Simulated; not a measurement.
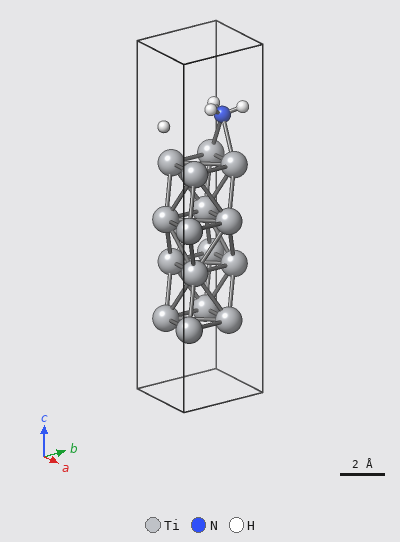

The starting structure (ball-and-stick view of the cell of the calculation, with the vacuum cut short, seen slightly off an axis). An atom can appear more than once, as a periodic image.

Ti16H3N: geometry relaxation (part 1 of 3)

- system: Ti16H3N (slab, 20 atoms in the cell)
- method: DFT PBE+D3(BJ), scalar-relativistic, plane waves, PAW, no spin polarisation

The structure derives from an entry of the Crystallography Open Database. The input holds or restrains some coordinates. Forces given for the steps count only the free coordinates. It belongs to a series of runs on one base structure; here: NH3 at a bridge Ti-Ti site, atoms relaxed.

**The input**
```yaml
crystal:
  lattice:
    - [5.89999572, 0.0, 0.0]
    - [-2.94999786, 5.10954618, 0.0]
    - [0.0, 0.0, 27.5110989182]
  atoms:
    - { symbol: Ti, position: [0.333333335, 0.166666665, 0.3271406943] }
    - { symbol: Ti, position: [0.333333335, 0.666666665, 0.3271406943] }
    - { symbol: Ti, position: [0.833333335, 0.166666665, 0.3271406943] }
    - { symbol: Ti, position: [0.833333335, 0.666666665, 0.3271406943] }
    - { symbol: Ti, position: [0.166666665, 0.333333335, 0.412306321] }
    - { symbol: Ti, position: [0.166666665, 0.833333335, 0.412306321] }
    - { symbol: Ti, position: [0.666666665, 0.333333335, 0.412306321] }
    - { symbol: Ti, position: [0.666666665, 0.833333335, 0.412306321] }
    - { symbol: Ti, position: [0.333333335, 0.166666665, 0.4974719568] }
    - { symbol: Ti, position: [0.333333335, 0.666666665, 0.4974719568] }
    - { symbol: Ti, position: [0.833333335, 0.166666665, 0.4974719568] }
    - { symbol: Ti, position: [0.833333335, 0.666666665, 0.4974719568] }
    - { symbol: Ti, position: [0.166666665, 0.333333335, 0.5826375835] }
    - { symbol: Ti, position: [0.166666665, 0.833333335, 0.5826375835] }
    - { symbol: Ti, position: [0.666666665, 0.333333335, 0.5826375835] }
    - { symbol: Ti, position: [0.666666665, 0.833333335, 0.5826375835] }
    - { symbol: "N", position: [0.416666665, 0.833333335, 0.6589704122] }
    - { symbol: H, position: [0.5704192216, 0.9994504846, 0.6728593057] }
    - { symbol: H, position: [0.2505495152, 0.8209687419, 0.6728593057] }
    - { symbol: H, position: [0.4290312582, 0.6795807785, 0.6728593057] }
basis:
  ecutwfc: 600.0
  fft_grid_basis: typed
kpoints:
  mp_grid: { grid: [6, 6, 1] }
hamiltonian:
  xc: pbe
  dispersion: d3bj
  pseudopotentials: { kind: paw }
scf:
  occupations: { method: gaussian, width: 0.1 }
output:
  forces: true
  eigenvalues: true
efield:
  axis: 3
  dipole_correction: true
  ramp_width: 0.04
relax:
  adjacent_minimum: "off"
  f_tol: 0.04
  max_steps: 40
  constraints: [{ sites: [0, 1, 2, 3, 4, 5, 6, 7] }]
```

Hardware: 4 threads of Intel Xeon @ 2.50GHz (Skylake/Cascade Lake), 32 GiB of memory available, shared host.

Launched with:
```bash
dft run input.yaml --threads 4 --pin off --max-ram 8847MiB --backend cpu --events-out ev --progress --plain --runs-dir out
```

**Output**
```
Engine: dft, x86_64-unknown-linux-gnu
Pseudopotentials: kind: paw
Pseudopotential: Ti, paw, valence charge 12, recommended cutoff 420 eV (normal), Ti.paw
Pseudopotential: N, paw, valence charge 5, recommended cutoff 420 eV (normal), N.paw
Pseudopotential: H, paw, valence charge 1, recommended cutoff 420 eV (normal), H.paw
Functional definition: PBE
  parameter kappa = 0.804
  parameter beta = 0.06672455060314922
  exchange = pbe_x(kappa = kappa, mu = beta*pi^2/3)
  correlation = pbe_c(beta = beta)
Crystal: 20 atoms, lattice volume = 829.358 Å³
Basis set: ecut = 600 eV, 27691 PW (Γ), exchange–correlation on 96×96×450 points (8 copies of the dense FFT grid, shifted against one another)
Bands: 120, of which v1, the nominal top of the filled ones, is band 100 counted from 1 (99 counted from 0)
Symmetry: 1 space group operations
Space group: P1 (ITA 1), of the structure as read, at distance tolerance 9.4e-5 Å
k-points: 20 of 36 (time reversal used)
Non-local potential: Ti, projectors of the file, l = 0: 3, l = 1: 2, l = 2: 3, l = 3: 1
Non-local potential: N, projectors of the file, l = 0: 2, l = 1: 2, l = 2: 1
Non-local potential: H, projectors of the file, l = 0: 2, l = 1: 1
PAW form: soft (Blöchl's): semilocal exchange-correlation on the pseudo side does not see the compensation charge
PAW one-centre angular grid: Ti, 590 points (default); XC on 64 Gauss nodes
PAW one-centre angular grid: N, 110 points (default); XC on 64 Gauss nodes
PAW one-centre angular grid: H, 110 points (default); XC on 64 Gauss nodes
Initial density: superposition of atomic densities (neutral atoms: chi_scale 0, normalization atom), corrected by the library's trained network
Initial wavefunctions: pseudopotential atomic-orbital guess
Functional: x = pbe(κ = 0.804, μ = 0.2195149727645171), c = pbe(β = 0.06672455060314922)
SCF iter   1: F=—  HF=-40427.672532 eV  |F-HF|=—  |Δ(HF+E_count)|=         —  Δρ=8.17e-3  dr2=6.49e0  ethr=1.77e-3  p=0.292 e·Å  D=6.37e-2 V/Å  ΔV_dip=-1.75 eV  dr2_dipole=2.96e0  V_vac-E_F(+/−)=2.35/4.10 eV  ⟨swp⟩=8.9  Hψ=12034  notcnv=0
efield: sawtooth ramp at fractional position 0.9800 (placed from the atoms, in the widest stretch of the axis that holds none; the zero of the levels goes with the place), width 0.0400; the density the first Hamiltonian is built on has a dipole p = 0.292 e·Å; the dipole correction subtracts the counter field D = 6.37e-2 V/Å, which shifts the + side's vacuum level by -1.75 eV against the − side's; the planar-averaged density in the ramp window peaks in size at 2.4e-5 e/Å³
preconditioner: auto → LDOS  [metal: Δε(μ)=0.008 eV  Ē_g=2.712 eV  σ=0.100 eV  W_gap=0.05  n_scr=126 (ndim 8)  ℏωp=10.8 eV  f_vac=0.562  D(μ)=29.36/eV (n_scr^D=232)  β→1.0]
SCF iter   2: F=—  HF=-40427.473744 eV  |F-HF|=—  |Δ(HF+E_count)|=   1.99e-1  Δρ=4.71e-3  dr2=4.44e-1  ethr=1.77e-3  p=0.220 e·Å  D=4.80e-2 V/Å  ΔV_dip=-1.32 eV  dr2_dipole=9.06e-2  V_vac-E_F(+/−)=3.07/4.39 eV  ⟨swp⟩=2.6  Hψ=3791  notcnv=0  defer=51
SCF iter   3: F=—  HF=-40427.467499 eV  |F-HF|=—  |Δ(HF+E_count)|=   6.25e-3  Δρ=1.67e-3  dr2=5.33e-2  ethr=2.22e-4  p=0.251 e·Å  D=5.48e-2 V/Å  ΔV_dip=-1.51 eV  dr2_dipole=2.57e-5  V_vac-E_F(+/−)=2.88/4.39 eV  ⟨swp⟩=2.0  Hψ=3776  notcnv=0  defer=38
SCF iter   4: F=—  HF=-40427.463485 eV  |F-HF|=—  |Δ(HF+E_count)|=   4.01e-3  Δρ=3.72e-4  dr2=2.51e-3  ethr=2.67e-5  p=0.257 e·Å  D=5.60e-2 V/Å  ΔV_dip=-1.54 eV  dr2_dipole=1.87e-4  V_vac-E_F(+/−)=2.88/4.42 eV  ⟨swp⟩=2.0  Hψ=3098  notcnv=0  defer=38
SCF iter   5: F=—  HF=-40427.464301 eV  |F-HF|=—  |Δ(HF+E_count)|=   8.16e-4  Δρ=1.66e-4  dr2=5.59e-4  ethr=1.25e-6  p=0.262 e·Å  D=5.72e-2 V/Å  ΔV_dip=-1.57 eV  dr2_dipole=1.47e-4  V_vac-E_F(+/−)=2.88/4.45 eV  ⟨swp⟩=2.8  Hψ=3172  notcnv=0  defer=37
SCF iter   6: F=—  HF=-40427.464335 eV  |F-HF|=—  |Δ(HF+E_count)|=   3.37e-5  Δρ=6.24e-5  dr2=1.23e-4  ethr=2.80e-7  p=0.264 e·Å  D=5.76e-2 V/Å  ΔV_dip=-1.58 eV  dr2_dipole=2.82e-5  V_vac-E_F(+/−)=2.87/4.46 eV  ⟨swp⟩=2.1  Hψ=3114  notcnv=0  defer=40
SCF iter   7: F=-40427.464354 eV  HF=-40427.464351 eV  |F-HF|=3.13e-6  |Δ(HF+E_count)|=   1.61e-5  Δρ=1.81e-5  dr2=4.05e-6  ethr=2.00e-8  p=0.264 e·Å  D=5.77e-2 V/Å  ΔV_dip=-1.59 eV  dr2_dipole=2.79e-9  V_vac-E_F(+/−)=2.87/4.46 eV  ⟨swp⟩=18.4  Hψ=11547  notcnv=0
SCF 1 converged in 7 iterations: F = -40427.464354 eV  dr2 = 4.05e-6
  greatest PAW one-centre occupation: 0.999 electrons in one spin orbital (limit 2), on the Ti atom at site 9 (counted from 0), in its partial waves of l = 0
relax step   1: F+E_penalty+E_count = -40427.46435423 eV  Δ(F+E_penalty+E_count) = +0.000e0 eV  max|allowed force component| = 9.033e-1 eV/Å  Δτ_max = 0.0000 Å  (7 SCF iters, dr2 threshold 4.00e-5 eV, accepted)
Initial density: handed on by an earlier stage of this run
Initial wavefunctions: those handed on with the density
iter 1 solved again at ethr=3.04e-3 eV; its pass at ethr=3.10e-3 eV (dr2=6.07e0 eV) is discarded
SCF iter   1: F=—  HF=-40428.116235 eV  |F-HF|=—  |Δ(HF+E_count)|=         —  Δρ=1.02e-2  dr2=6.34e0  ethr=3.04e-3  p=0.264 e·Å  D=5.77e-2 V/Å  ΔV_dip=-1.59 eV  dr2_dipole=5.90e-1  V_vac-E_F(+/−)=2.89/4.47 eV  ⟨swp⟩=1.0  Hψ=8040  notcnv=0  defer=8
efield: sawtooth ramp at fractional position 0.9800 (handed on by an earlier solve), width 0.0400; the density the first Hamiltonian is built on has a dipole p = 0.264 e·Å; the dipole correction subtracts the counter field D = 5.77e-2 V/Å, which shifts the + side's vacuum level by -1.59 eV against the − side's; the planar-averaged density in the ramp window peaks in size at 3.9e-7 e/Å³
preconditioner: auto → LDOS  [metal: Δε(μ)=0.007 eV  Ē_g=2.679 eV  σ=0.100 eV  W_gap=0.04  n_scr=126 (ndim 8)  ℏωp=10.8 eV  f_vac=0.562  D(μ)=32.24/eV (n_scr^D=280)  β→1.0]
SCF iter   2: F=—  HF=-40427.918026 eV  |F-HF|=—  |Δ(HF+E_count)|=   1.98e-1  Δρ=5.43e-3  dr2=9.88e-1  ethr=3.04e-3  p=0.310 e·Å  D=6.76e-2 V/Å  ΔV_dip=-1.86 eV  dr2_dipole=6.55e-3  V_vac-E_F(+/−)=2.59/4.45 eV  ⟨swp⟩=3.0  Hψ=4082  notcnv=0  defer=27
SCF iter   3: F=—  HF=-40427.817880 eV  |F-HF|=—  |Δ(HF+E_count)|=   1.00e-1  Δρ=1.71e-3  dr2=1.27e-1  ethr=4.94e-4  p=0.283 e·Å  D=6.18e-2 V/Å  ΔV_dip=-1.70 eV  dr2_dipole=1.31e-2  V_vac-E_F(+/−)=2.77/4.47 eV  ⟨swp⟩=2.1  Hψ=3713  notcnv=0  defer=58
SCF iter   4: F=—  HF=-40427.807463 eV  |F-HF|=—  |Δ(HF+E_count)|=   1.04e-2  Δρ=5.56e-4  dr2=1.40e-2  ethr=6.33e-5  p=0.286 e·Å  D=6.23e-2 V/Å  ΔV_dip=-1.71 eV  dr2_dipole=2.79e-3  V_vac-E_F(+/−)=2.76/4.47 eV  ⟨swp⟩=2.0  Hψ=3052  notcnv=0  defer=58
SCF iter   5: F=—  HF=-40427.807134 eV  |F-HF|=—  |Δ(HF+E_count)|=   3.29e-4  Δρ=1.26e-4  dr2=5.08e-4  ethr=7.02e-6  p=0.286 e·Å  D=6.23e-2 V/Å  ΔV_dip=-1.71 eV  dr2_dipole=9.81e-5  V_vac-E_F(+/−)=2.76/4.47 eV  ⟨swp⟩=2.0  Hψ=2975  notcnv=0  defer=58
SCF iter   6: F=-40427.807152 eV  HF=-40427.807156 eV  |F-HF|=4.04e-6  |Δ(HF+E_count)|=   2.14e-5  Δρ=4.29e-5  dr2=2.23e-5  ethr=2.55e-8  p=0.286 e·Å  D=6.24e-2 V/Å  ΔV_dip=-1.72 eV  dr2_dipole=2.42e-6  V_vac-E_F(+/−)=2.76/4.47 eV  ⟨swp⟩=19.6  Hψ=11585  notcnv=0
SCF 2 converged in 6 iterations: F = -40427.807152 eV  dr2 = 2.23e-5
  greatest PAW one-centre occupation: 0.999 electrons in one spin orbital (limit 2), on the Ti atom at site 11 (counted from 0), in its partial waves of l = 0
relax step   2: F+E_penalty+E_count = -40427.80715160 eV  Δ(F+E_penalty+E_count) = -3.428e-1 eV  max|allowed force component| = 2.485e-1 eV/Å  Δτ_max = 0.1949 Å  (6 SCF iters, dr2 threshold 5.10e-5 eV, accepted)
[... from here on the SCF iterations and repeated set-up lines of each step are left out, up to the last step ...]
SCF 3 converged in 7 iterations: F = -40427.904421 eV  dr2 = 1.93e-6
relax step   3: F+E_penalty+E_count = -40427.90442116 eV  Δ(F+E_penalty+E_count) = -9.727e-2 eV  max|allowed force component| = 1.780e-1 eV/Å  Δτ_max = 0.1949 Å  (7 SCF iters, dr2 threshold 3.86e-6 eV, accepted)
SCF 4 converged in 7 iterations: F = -40427.926291 eV  dr2 = 4.81e-7
relax step   4: F+E_penalty+E_count = -40427.92629144 eV  Δ(F+E_penalty+E_count) = -2.187e-2 eV  max|allowed force component| = 1.201e-1 eV/Å  Δτ_max = 0.1946 Å  (7 SCF iters, dr2 threshold 2.40e-6 eV, accepted)
SCF 5 converged in 5 iterations: F = -40427.929170 eV  dr2 = 2.50e-6
relax step   5: F+E_penalty+E_count = -40427.92916993 eV  Δ(F+E_penalty+E_count) = -2.878e-3 eV  max|allowed force component| = 1.296e-1 eV/Å  Δτ_max = 0.0426 Å  (5 SCF iters, dr2 threshold 6.57e-6 eV, accepted)
SCF 6 converged in 6 iterations: F = -40427.936381 eV  dr2 = 3.29e-6
relax step   6: F+E_penalty+E_count = -40427.93638096 eV  Δ(F+E_penalty+E_count) = -7.211e-3 eV  max|allowed force component| = 9.888e-2 eV/Å  Δτ_max = 0.2000 Å  (6 SCF iters, dr2 threshold 7.65e-6 eV, accepted)
SCF 7 converged in 6 iterations: F = -40427.898314 eV  dr2 = 1.81e-6
relax step   7: F+E_penalty+E_count = -40427.89831362 eV  Δ(F+E_penalty+E_count) = +3.807e-2 eV  max|allowed force component| = 8.379e-1 eV/Å  Δτ_max = 0.1951 Å  (6 SCF iters, dr2 threshold 5.69e-6 eV, rejected (line search))
SCF 8 converged in 7 iterations: F = -40427.940091 eV  dr2 = 5.68e-8
relax step   8: F+E_penalty+E_count = -40427.94009061 eV  Δ(F+E_penalty+E_count) = -3.710e-3 eV  max|allowed force component| = 4.816e-2 eV/Å  Δτ_max = 0.0951 Å  (7 SCF iters, accepted)
SCF 9 converged in 8 iterations: F = -40427.940832 eV  dr2 = 1.84e-8
relax step   9: F+E_penalty+E_count = -40427.94083215 eV  Δ(F+E_penalty+E_count) = -7.415e-4 eV  max|allowed force component| = 1.707e-1 eV/Å  Δτ_max = 0.0976 Å  (8 SCF iters, accepted)
SCF 10 converged in 6 iterations: F = -40427.937139 eV  dr2 = 6.18e-7
relax step  10: F+E_penalty+E_count = -40427.93713882 eV  Δ(F+E_penalty+E_count) = +3.693e-3 eV  max|allowed force component| = 1.410e-1 eV/Å  Δτ_max = 0.0295 Å  (6 SCF iters, dr2 threshold 6.91e-6 eV, rejected (line search))
SCF 11 converged in 7 iterations: F = -40427.942171 eV  dr2 = 7.57e-8
relax step  11: F+E_penalty+E_count = -40427.94217097 eV  Δ(F+E_penalty+E_count) = -1.339e-3 eV  max|allowed force component| = 5.210e-2 eV/Å  Δτ_max = 0.0145 Å  (7 SCF iters, accepted)
SCF 12 converged in 7 iterations: F = -40427.942600 eV  dr2 = 4.21e-8
relax step  12: F+E_penalty+E_count = -40427.94260021 eV  Δ(F+E_penalty+E_count) = -4.292e-4 eV  max|allowed force component| = 7.581e-3 eV/Å  Δτ_max = 0.0371 Å  (7 SCF iters, accepted)
SCF 13 converged in 8 iterations: F = -40427.942860 eV  dr2 = 2.71e-9
relax step  13: F+E_penalty+E_count = -40427.94285981 eV  Δ(F+E_penalty+E_count) = -2.596e-4 eV  max|allowed force component| = 4.065e-2 eV/Å  Δτ_max = 0.0619 Å  (8 SCF iters, accepted)
SCF iter   1: F=—  HF=-40427.943231 eV  |F-HF|=—  |Δ(HF+E_count)|=         —  Δρ=9.03e-4  dr2=2.89e-3  ethr=1.39e-5  p=0.263 e·Å  D=5.75e-2 V/Å  ΔV_dip=-1.58 eV  dr2_dipole=5.80e-6  V_vac-E_F(+/−)=2.92/4.50 eV  ⟨swp⟩=3.0  Hψ=3870  notcnv=0  defer=13
efield: sawtooth ramp at fractional position 0.9800 (handed on by an earlier solve), width 0.0400; the density the first Hamiltonian is built on has a dipole p = 0.263 e·Å; the dipole correction subtracts the counter field D = 5.75e-2 V/Å, which shifts the + side's vacuum level by -1.58 eV against the − side's; the planar-averaged density in the ramp window peaks in size at 3.0e-7 e/Å³
preconditioner: auto → LDOS  [metal: Δε(μ)=0.017 eV  Ē_g=2.730 eV  σ=0.100 eV  W_gap=0.10  n_scr=126 (ndim 8)  ℏωp=10.8 eV  f_vac=0.569  D(μ)=32.26/eV (n_scr^D=280)  β→1.0]
SCF iter   2: F=—  HF=-40427.942973 eV  |F-HF|=—  |Δ(HF+E_count)|=   2.57e-4  Δρ=2.04e-4  dr2=4.66e-4  ethr=1.45e-6  p=0.264 e·Å  D=5.75e-2 V/Å  ΔV_dip=-1.58 eV  dr2_dipole=4.76e-5  V_vac-E_F(+/−)=2.92/4.50 eV  ⟨swp⟩=3.0  Hψ=3715  notcnv=0  defer=13
SCF iter   3: F=—  HF=-40427.942882 eV  |F-HF|=—  |Δ(HF+E_count)|=   9.16e-5  Δρ=4.66e-5  dr2=2.22e-5  ethr=2.33e-7  p=0.263 e·Å  D=5.74e-2 V/Å  ΔV_dip=-1.58 eV  dr2_dipole=4.13e-9  V_vac-E_F(+/−)=2.92/4.50 eV  ⟨swp⟩=3.0  Hψ=3263  notcnv=0  defer=13
SCF iter   4: F=—  HF=-40427.942937 eV  |F-HF|=—  |Δ(HF+E_count)|=   5.55e-5  Δρ=1.71e-5  dr2=5.19e-6  ethr=1.11e-8  p=0.263 e·Å  D=5.74e-2 V/Å  ΔV_dip=-1.58 eV  dr2_dipole=6.34e-10  V_vac-E_F(+/−)=2.92/4.50 eV  ⟨swp⟩=2.4  Hψ=3918  notcnv=0  defer=13
SCF iter   5: F=—  HF=-40427.942937 eV  |F-HF|=—  |Δ(HF+E_count)|=   2.64e-8  Δρ=5.68e-6  dr2=4.46e-7  ethr=2.59e-9  p=0.263 e·Å  D=5.74e-2 V/Å  ΔV_dip=-1.58 eV  dr2_dipole=1.52e-10  V_vac-E_F(+/−)=2.92/4.50 eV  ⟨swp⟩=2.0  Hψ=3263  notcnv=0  defer=13
SCF iter   6: F=-40427.942937 eV  HF=-40427.942937 eV  |F-HF|=1.61e-8  |Δ(HF+E_count)|=   9.40e-8  Δρ=2.41e-6  dr2=8.73e-8  ethr=5.00e-11  p=0.263 e·Å  D=5.74e-2 V/Å  ΔV_dip=-1.58 eV  dr2_dipole=2.56e-10  V_vac-E_F(+/−)=2.92/4.50 eV  ⟨swp⟩=12.0  Hψ=9805  notcnv=0
SCF 14 converged in 6 iterations: F = -40427.942937 eV  dr2 = 8.73e-8
relax step  14: F+E_penalty+E_count = -40427.94293727 eV  Δ(F+E_penalty+E_count) = -7.746e-5 eV  max|allowed force component| = 2.044e-2 eV/Å  Δτ_max = 0.0213 Å  (6 SCF iters, accepted)
```

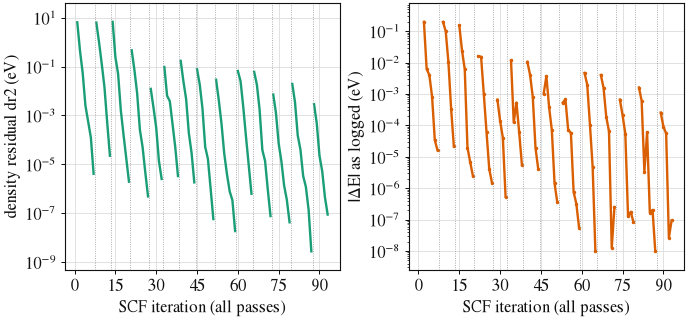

Convergence of the self-consistent field: density residual dr2 and size of the energy change against the SCF iteration. The dotted lines part the SCF passes of the relaxation: geometry steps, rejected trials and re-solves on a re-selected basis. The 14 passes take 5 to 8 iterations each, 93 in all.

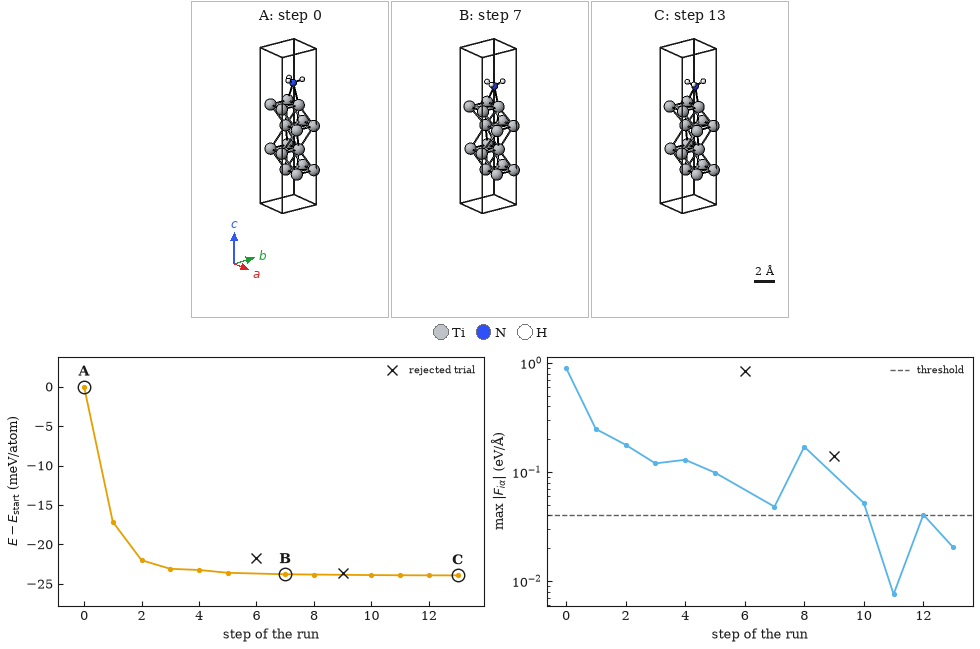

Frames of the restrained relaxation (ball-and-stick view of the cell of the calculation, with the vacuum cut short (origin shifted), seen slightly off an axis) above the curves, on which the letters mark them (the first geometry is step 0 here and step 1 in the log).

The PBE+D3(BJ) relaxation behind this (20 atoms in its input) took 18 min on 4 threads of Intel Xeon Platinum 8259CL (Skylake/Cascade Lake). The machine was shared with other jobs. The program was a development build.
